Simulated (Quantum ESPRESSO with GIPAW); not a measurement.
# Parts of the ¹⁹F shielding in PF₅

PF₅, hexagonal, space group P6₃/mmc (No. 194). The magnetic shielding tensors come from a GIPAW calculation (PBEsol, Quantum ESPRESSO), after the atoms had been relaxed in the given cell. The method adds up four parts: the currents of the core electrons, of the valence electrons as smooth waves, and two corrections for what these waves miss close to the nucleus, one diamagnetic and one paramagnetic.

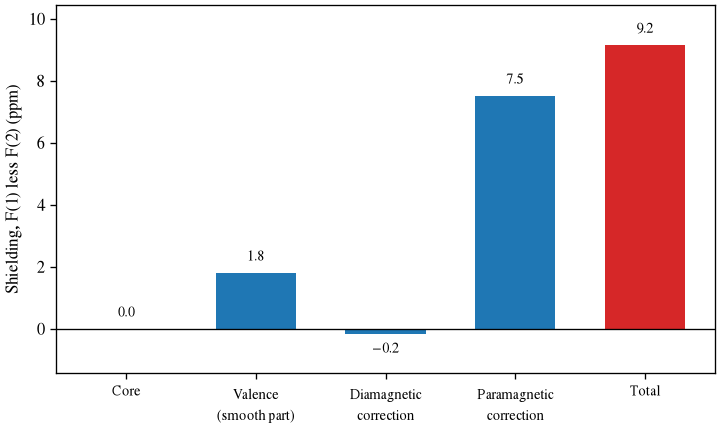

| site | neighbours | core | valence | diamagnetic corr. | paramagnetic corr. | shielding (ppm) |
| --- | --- | --- | --- | --- | --- | --- |
| F(2) | one P at 1.60 Å | 305.8 | 71.5 | 43.0 | −238.3 | 182.1 |
| F(1) | one P at 1.55 Å | 305.8 | 73.3 | 42.9 | −230.8 | 191.2 |

F(1) is shielded by 9.2 ppm more than F(2). Most of this, 7.5 ppm, comes from the paramagnetic correction. The core part is that of the free atom and so the same on both. The paramagnetic part depends on how easily the field mixes filled with empty states around the atom, which is where neighbours and bonds tell. The structure is taken as given: this run doesn't tell whether it is the form that the compound takes at room conditions.

Measured cost of this study's runs, whether or not they are used above (PBEsol, PF5, 12 atoms, k-mesh 3×3×3, cutoff 55 Ry), all on 4 MPI ranks of Arm Neoverse V1, shared host:

| program | run | wall time |
| --- | --- | --- |
| Quantum ESPRESSO's pw.x | SCF | 29 s |
| Quantum ESPRESSO's gipaw.x | NMR shieldings | 3.9 min |

Each time is that of one step. Some steps read the files of earlier runs, which need not all be listed here.

[This study's Quantum ESPRESSO runs used a patched development version (8.0dev).]
